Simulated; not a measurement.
# Single-point calculation of Pt

Pt (Fm-3m, 8 atoms in the cell), computed with DFT r2SCAN, scalar-relativistic, plane waves, PAW, no spin polarisation.

The structure derives from an entry of the Crystallography Open Database. It belongs to a series of runs on one base structure; here: the host in the larger cell, on the changed cell's mesh. Figures and captions count atoms from 1; the log counts them from 0 in places.

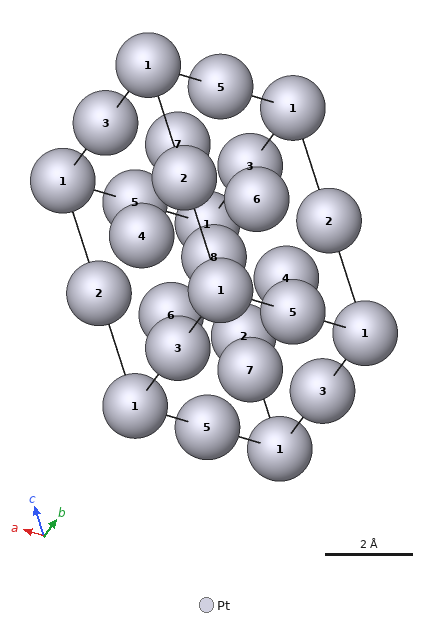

The input geometry (spheres-only view of the cell of the calculation, seen at an oblique angle; atoms are numbered from 1 in the order of the input).

### Input
```yaml
crystal:
  lattice:
    - [0.0, 3.9396488326, 3.9396488326]
    - [3.9396488326, 0.0, 3.9396488326]
    - [3.9396488326, 3.9396488326, 0.0]
  atoms:
    - { symbol: Pt, position: [0.0, 0.0, 0.0] }
    - { symbol: Pt, position: [0.0, 0.0, 0.5] }
    - { symbol: Pt, position: [0.0, 0.5, 0.0] }
    - { symbol: Pt, position: [0.0, 0.5, 0.5] }
    - { symbol: Pt, position: [0.5, 0.0, 0.0] }
    - { symbol: Pt, position: [0.5, 0.0, 0.5] }
    - { symbol: Pt, position: [0.5, 0.5, 0.0] }
    - { symbol: Pt, position: [0.5, 0.5, 0.5] }
basis:
  ecutwfc: 500
kpoints:
  mp_grid: { grid: [6, 6, 6] }
hamiltonian:
  xc: r2scan
scf:
  occupations: { method: gaussian, width: 0.1 }
output:
  forces: true
  stress: true
  eigenvalues: true
```

Run as:
```bash
dft run input.yaml --threads 2 --pin off --max-ram 5120MiB --backend cpu --events-out ev --progress --plain --runs-dir out
```

### The program's output
```
Engine: dft, x86_64-unknown-linux-gnu
Pseudopotentials: kind: paw
Pseudopotential: Pt, paw, valence charge 18, recommended cutoff 500 eV (meta_gga), Pt.paw
Functional definition: r2SCAN
  parameter k0 = 0.174
  parameter k1 = 0.065
  parameter a1 = 4.9479
  exchange = r2scan_x(k0 = k0, k1 = k1, a1 = a1)
  correlation = r2scan_c
Crystal: 8 atoms, lattice volume = 122.293 Å³
Basis set: ecut = 500 eV, 3119 PW (Γ), exchange–correlation on 180×180×180 points (64 copies of the dense FFT grid, shifted against one another)
Bands: 87, of which v1, the nominal top of the filled ones, is band 72 counted from 1 (71 counted from 0)
Symmetry: 384 space group operations
Space group: Fm-3m (ITA 225), of the structure as read, at distance tolerance 5.0e-5 Å
k-points: 16 of 216
Non-local potential: Pt, projectors of the file, l = 0: 3, l = 1: 2, l = 2: 2, l = 3: 1
PAW form: soft (Blöchl's): semilocal exchange-correlation on the pseudo side does not see the compensation charge
PAW frozen core: Pt, regenerated for the run's functional (the file was generated under x = pbe(κ = 0.804, μ = 0.2195149727645171), c = pbe(β = 0.06672455060314922))
PAW one-centre angular grid: Pt, 590 points (default); XC on 160 Gauss nodes
Initial density: superposition of atomic densities (neutral atoms: chi_scale 0, normalization atom), corrected by the library's trained network
Initial wavefunctions: pseudopotential atomic-orbital guess
Functional: x = r2scan, c = r2scan; τ floored in thin density (d = 2e-4 eV/Å³)
SCF iter   1: F=—  HF=-100294.337513 eV  |F-HF|=—  |Δ(HF+E_count)|=         —  Δρ=1.45e-2  dr2=1.99e-1  dr2_τ=8.97e-2  ethr=1.77e-3  ⟨swp⟩=5.3  Hψ=4743  notcnv=0  defer=23
preconditioner: auto → Kerker (q_TF=auto, 2.804 Å⁻¹)  [metal: Δε(μ)=0.005 eV  Ē_g=9.099 eV  σ=0.100 eV  W_gap=0.03  n_scr=58 (ndim 8)  ℏωp=30.0 eV  f_vac=0.000  D(μ)=15.98/eV (n_scr^D=258)]
SCF iter   2: F=—  HF=-100294.362325 eV  |F-HF|=—  |Δ(HF+E_count)|=   2.48e-2  Δρ=6.86e-3  dr2=3.79e-2  dr2_τ=5.91e-3  ethr=1.38e-4  ⟨swp⟩=2.0  Hψ=2145  notcnv=0  defer=57
SCF iter   3: F=—  HF=-100294.364024 eV  |F-HF|=—  |Δ(HF+E_count)|=   1.70e-3  Δρ=1.78e-3  dr2=2.33e-3  dr2_τ=1.07e-4  ethr=2.63e-5  ⟨swp⟩=2.0  Hψ=1864  notcnv=0  defer=57
SCF iter   4: F=—  HF=-100294.365096 eV  |F-HF|=—  |Δ(HF+E_count)|=   1.07e-3  Δρ=4.09e-4  dr2=1.30e-4  dr2_τ=1.13e-5  ethr=1.61e-6  ⟨swp⟩=2.0  Hψ=1900  notcnv=0  defer=57
SCF iter   5: F=—  HF=-100294.365325 eV  |F-HF|=—  |Δ(HF+E_count)|=   2.29e-4  Δρ=1.27e-4  dr2=1.74e-5  dr2_τ=1.16e-6  ethr=9.01e-8  ⟨swp⟩=2.9  Hψ=2921  notcnv=0  defer=57
SCF iter   6: F=—  HF=-100294.365531 eV  |F-HF|=—  |Δ(HF+E_count)|=   2.06e-4  Δρ=2.73e-5  dr2=7.85e-7  dr2_τ=2.62e-7  ethr=1.21e-8  ⟨swp⟩=2.0  Hψ=1923  notcnv=0  defer=57
SCF iter   7: F=—  HF=-100294.365532 eV  |F-HF|=—  |Δ(HF+E_count)|=   2.36e-7  Δρ=1.10e-5  dr2=1.31e-7  dr2_τ=5.67e-9  ethr=6.94e-11  ⟨swp⟩=8.4  Hψ=5396  notcnv=0
SCF iter   8: F=-100294.365532 eV  HF=-100294.365532 eV  |F-HF|=2.04e-10  |Δ(HF+E_count)|=   3.86e-8  Δρ=2.40e-6  dr2=5.43e-9  dr2_τ=2.18e-10  ethr=6.94e-11  ⟨swp⟩=4.4  Hψ=4248  notcnv=0
SCF 1 converged in 8 iterations: F = -100294.365532 eV  dr2 = 5.43e-9
  greatest PAW one-centre occupation: 1.000 electrons in one spin orbital (limit 2), on the Pt atom at site 7 (counted from 0), in its partial waves of l = 0
```

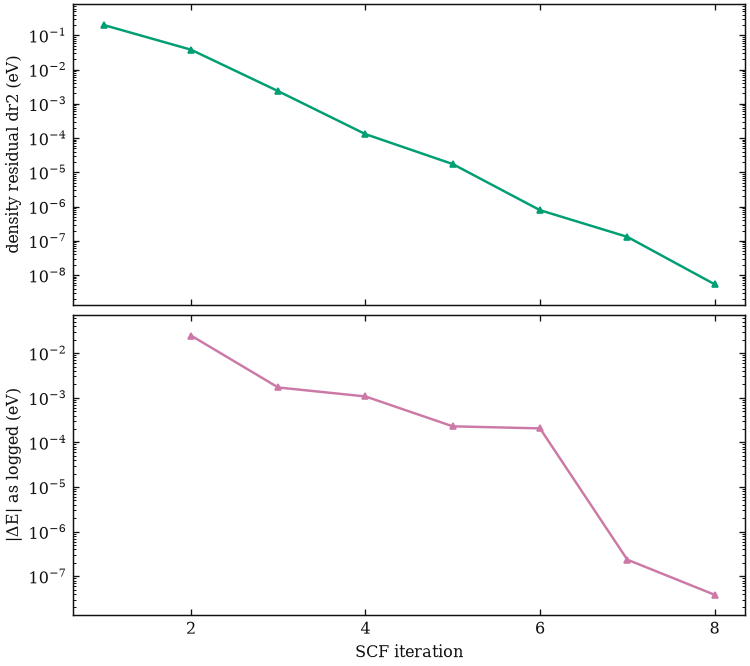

Convergence of the self-consistent field: density residual dr2 and size of the energy change against the SCF iteration. The residual falls at every step.

```
SCF converged after 8 iterations
Free energy (F): -100294.365532 eV
Harris-Foulkes:  -100294.365532 eV  (|F-HF|=2.04e-10)
Internal energy: -100294.286275 eV  (E = F + TS)
E sigma→0 (E₀):  -100294.325903 eV
Entropy (-TS):   -0.079257 eV (-9.907 meV/atom)
Fermi energy:    22.736531 eV
--- Per-component energies (eV) ---
  E_band       = -1225.436433
  E_kinetic    = 5104.022425
  E_local      = -11872.023955  (includes V_loc(G=0)·N_el)
  E_nonlocal   = 1616.754380
  E_hartree    = 4417.952048
  E_xc         = -2001.635364
  E_vxc        = -2701.235129  (∫ρ·V_xc dr)
  E_paw        = -75839.218222  (= ΣΔE_a)
  E_vpaw       = -2381.408098  (= ΣTr[D̂ρ^β])
  E_aug_tail   = 0.001212  (compensation charges beyond the density's cutoff)
  E_vtau       = 172.540929  (kinetic-family band-sum trace: ∫τ·v_τ [+ j·A + Jᵃ·Aᵃ] dr)
  E_ewald      = -21718.286844
  E_core_change = -1.851956  (= ΣΔE_core)
  E_smearing   = -0.079257  (= −TS)
  E_closure    = 0.000000  (closes the sum)
  Σ components = -100294.365532   (vs F -100294.365532, Δ=0.00e0)
--- Forces (eV/Å), atoms counted from 1 ---
  atom   1  Pt     0.00000000    -0.00000000    -0.00000000
  atom   2  Pt     0.00000000    -0.00000000    -0.00000000
  atom   3  Pt     0.00000000     0.00000000    -0.00000000
  atom   4  Pt     0.00000000    -0.00000000    -0.00000000
  atom   5  Pt     0.00000000     0.00000000     0.00000000
  atom   6  Pt     0.00000000     0.00000000     0.00000000
  atom   7  Pt     0.00000000     0.00000000     0.00000000
  atom   8  Pt     0.00000000     0.00000000     0.00000000
  max |Σ_I F_I| component: 4.29e-28 eV/Å
--- Stress (GPa, compression-positive) ---
        0.233840      -0.000000      -0.000000
        0.000000       0.233840       0.000000
        0.000000       0.000000       0.233840
  P = ⅓ Tr σ = 0.2338 GPa (2.338 kbar)
--- Band table (eV; the first three rows and the last of 16) ---
  k-point 0: bands = ["-77.7719", "-77.7364", "-77.7364", "-77.7364", "-77.7364", "-77.7247", "-77.7247", "-77.7247", "-31.6420", "-31.6420", "-31.6420", "-31.6420", "-31.6171", "-31.6171", "-31.6171", "-31.3400", "-31.3400", "-31.3400", "-31.3400", "-31.3400", "-31.3400", "-31.2275", "-31.2275", "-31.2275", "-31.2275", "-31.2275", "-31.2275", "-31.2275", "-31.2275", "-31.1566", "-31.1566", "-31.1566", "12.3995", "15.2964", "15.2964", "15.2964", "15.2964", "15.5756", "15.5756", "15.5756", "16.0028", "16.0028", "16.0028", "18.7901", "18.7901", "18.7901", "18.7901", "18.7901", "18.7901", "18.7901", "18.7901", "18.8870", "18.8870", "18.8870", "21.0047", "21.0047", "22.4943", "22.4943", "22.4943", "22.4943", "22.6648", "22.6648", "22.6648", "22.7484", "22.7484", "22.7484", "22.7484", "22.7484", "22.7484", "22.7484", "22.7484", "23.2370", "23.2370", "23.2370", "23.2370", "23.2370", "23.2370", "24.7108", "24.7108", "24.7108", "28.7985", "28.7985", "28.7985", "28.7985", "31.9469", "31.9469", "31.9469"]
  k-point 1: bands = ["-77.7695", "-77.7388", "-77.7356", "-77.7356", "-77.7356", "-77.7255", "-77.7255", "-77.7255", "-31.6284", "-31.6284", "-31.6284", "-31.6103", "-31.6013", "-31.6013", "-31.6013", "-31.3505", "-31.3505", "-31.3505", "-31.3325", "-31.3325", "-31.3325", "-31.2476", "-31.2476", "-31.2476", "-31.2351", "-31.2351", "-31.2351", "-31.2228", "-31.2228", "-31.1899", "-31.1614", "-31.1614", "12.6863", "15.2969", "15.5226", "15.5226", "15.5226", "15.7459", "15.7459", "15.7459", "16.1675", "16.1675", "16.1675", "18.6175", "18.6175", "18.6175", "18.7663", "18.8659", "18.8659", "18.9923", "18.9923", "18.9923", "18.9971", "18.9971", "20.9480", "20.9480", "20.9812", "20.9812", "20.9812", "21.2996", "22.0570", "22.0570", "22.0570", "22.3831", "22.3831", "22.3831", "22.4902", "22.4902", "22.7649", "22.7649", "22.7649", "23.0987", "23.0987", "23.0987", "24.1807", "24.1807", "24.1807", "25.4097", "25.4097", "25.4097", "28.9475", "28.9475", "28.9475", "30.4233", "32.0872", "32.0872", "32.0872"]
  k-point 2: bands = ["-77.7630", "-77.7453", "-77.7335", "-77.7335", "-77.7335", "-77.7276", "-77.7276", "-77.7276", "-31.5939", "-31.5939", "-31.5939", "-31.5680", "-31.5680", "-31.5680", "-31.5230", "-31.3690", "-31.3690", "-31.3690", "-31.3120", "-31.3120", "-31.3120", "-31.2993", "-31.2993", "-31.2993", "-31.2803", "-31.2558", "-31.2558", "-31.2558", "-31.2099", "-31.2099", "-31.1744", "-31.1744", "13.4789", "15.1515", "16.0753", "16.0753", "16.0753", "16.1299", "16.1299", "16.1299", "16.7093", "16.7093", "16.7093", "18.2207", "18.2207", "18.2207", "18.5291", "19.0603", "19.0603", "19.2173", "19.2173", "19.5025", "19.5491", "19.5491", "19.5491", "19.5773", "19.5773", "19.5773", "20.3579", "20.3579", "20.3579", "20.9094", "20.9094", "21.5163", "21.5163", "21.5163", "21.8646", "21.8646", "22.8117", "22.8117", "22.8117", "22.9682", "22.9682", "22.9682", "25.3571", "25.3571", "25.3571", "25.9318", "25.9318", "25.9318", "29.4957", "29.4957", "29.4957", "31.6308", "31.6308", "31.6308", "33.5375"]
  k-point 15: bands = ["-77.7467", "-77.7467", "-77.7424", "-77.7424", "-77.7306", "-77.7306", "-77.7262", "-77.7262", "-31.5145", "-31.5145", "-31.4967", "-31.4967", "-31.4698", "-31.4698", "-31.4643", "-31.4643", "-31.4224", "-31.4224", "-31.4204", "-31.4204", "-31.3145", "-31.3145", "-31.3069", "-31.3069", "-31.2643", "-31.2643", "-31.2643", "-31.2643", "-31.2335", "-31.2335", "-31.2181", "-31.2181", "15.5074", "15.5074", "16.1853", "16.1853", "17.2155", "17.2155", "17.3161", "17.3161", "17.4034", "17.4034", "17.7260", "17.7260", "17.8915", "17.8915", "17.9056", "17.9056", "18.1413", "18.1413", "18.1574", "18.1574", "18.6669", "18.6669", "19.1369", "19.1369", "20.3736", "20.3736", "20.5327", "20.5327", "20.5716", "20.5716", "20.6332", "20.6332", "20.7418", "20.7418", "20.7657", "20.7657", "21.7735", "21.7735", "22.1963", "22.1963", "22.7494", "22.7494", "23.3697", "23.3697", "26.1154", "26.1154", "28.1758", "28.1758", "32.1661", "32.1661", "32.3346", "32.3346", "32.9526", "32.9526", "34.0269"]
```

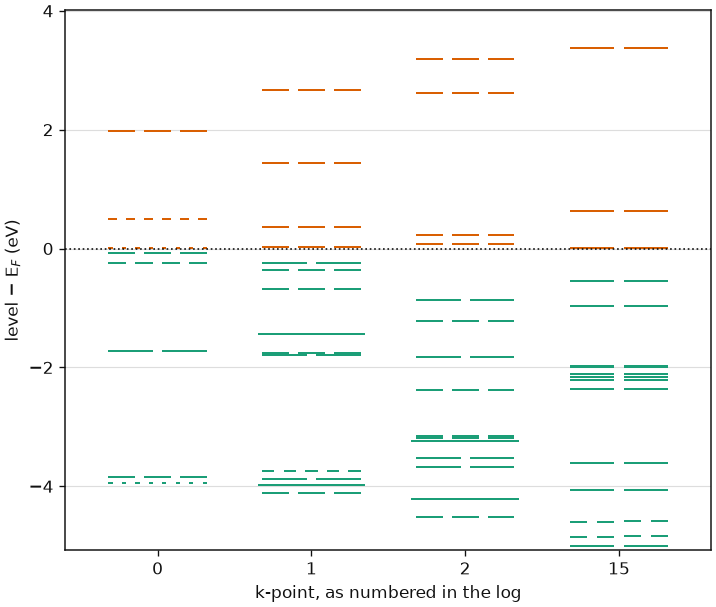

Kohn–Sham levels near the Fermi level (dotted) at the few k-points that the log prints; levels within 0.02 eV of each other stand side by side. The system is metallic on the full mesh.

### Key numbers

| quantity | value |
| --- | --- |
| outcome | converged |
| space group (tolerance 0.01 Å) | Fm-3m (225) |
| electrons treated | 144 |
| free energy | −100294.3655 eV |
| Fermi energy | 22.737 eV |
| gap on the k-point mesh | none (metallic) |
| pressure | 0.23 GPa |
| largest force (length of the vector) | under 0.001 eV/Å |
| hardware | 2 threads of Intel Xeon (Granite Rapids), 16 GiB of memory available, shared host |
| wall time | 5.3 s (CPU time 10 s) |
| peak memory | 0.92 GiB |

### Remarks

Spin–orbit coupling is left out, which matters for Pt.
